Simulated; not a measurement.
# Charge states of P_O in Al₂O₃

P on an O site (P_O) in Al₂O₃ (R3̄c), in a supercell of 80 atoms. The energies are PBEsol results of an electronic-structure code. Formation energies are given with chemical potentials of the pure elements. For O that is the O-rich limit. Other conditions shift all charge states alike, by an amount that depends on the compounds of P too. The solid line is the lowest formation energy, dotted lines continue each charge state, and the slope is the charge.

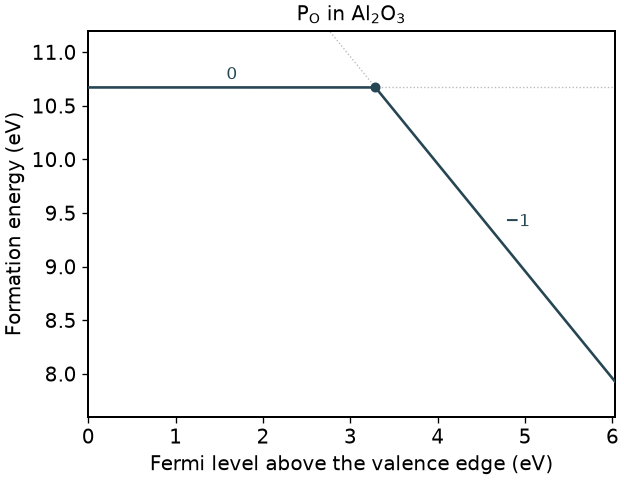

## Questions

1. Which charge state is the lowest with the Fermi level 1.2 eV above the valence edge, and what does the defect cost there?
2. Where is the level ε(0/−1)?
3. Does it act as a donor or an acceptor when the Fermi level is in the middle of the gap?

## Answers

1. 0, at 10.67 eV.
2. 3.29 eV above the valence edge, which is 2.74 eV below the conduction edge.
3. Neither: it is neutral there.

Charge states from 0 to −1 were run. The corrections for finite cell size reach 0.08 eV. The gap of 6.03 eV is that of PBEsol, which is as a rule too small; with a hybrid functional levels can move by an eV or more too. The chemical potential of P is that of the pure element; where a compound with the host's elements holds it more firmly, the true limit is lower, which raises all these energies alike and leaves the levels alone.

Unless a measurement is named, the values are calculated.

Wall times in the study that this comes from, which may hold more runs than are used here, all on 2 threads of Arm Neoverse V2, shared host:

| run | level | formula | atoms | charge | k-mesh | cutoff | wall time |
| --- | --- | --- | --- | --- | --- | --- | --- |
| cell relaxation | PBEsol | Al2O3 | 10 | 0 | 7×7×7 | 420 eV | 21 s |
| DFPT phonons | PBEsol | Al2O3 | 10 | 0 | 6×6×6 | 420 eV | 2.9 min |
| relaxation of atoms | PBEsol | Al32PO47 | 80 | -1 | 1×1×1 | 420 eV | 92 s |
| relaxation of atoms | PBEsol, spin-polarised | Al32PO47 | 80 | 0 | 1×1×1 | 420 eV | 3 min |
| relaxation of atoms | PBEsol | Al2O3 | 10 | 0 | 2×2×2 | 420 eV | 0.99 s |
| SCF, from a saved state | PBEsol | Al32PO47 | 80 | -1 | 1×1×1 | 420 eV | 19 s |
| SCF and fields at the nuclei, from a saved state | PBEsol, spin-polarised | Al32PO47 | 80 | 0 | 1×1×1 | 420 eV | 52 s |
| SCF and bands | PBEsol | Al2O3 | 10 | 0 | 2×2×2 | 420 eV | 4.6 s |
| place-levels (post-processing) | PBEsol | Al32PO47 | 80 | 0 | – | – | 0.13 s |

Each time is that of one step. Some steps read the files of earlier runs, which need not all be listed here.
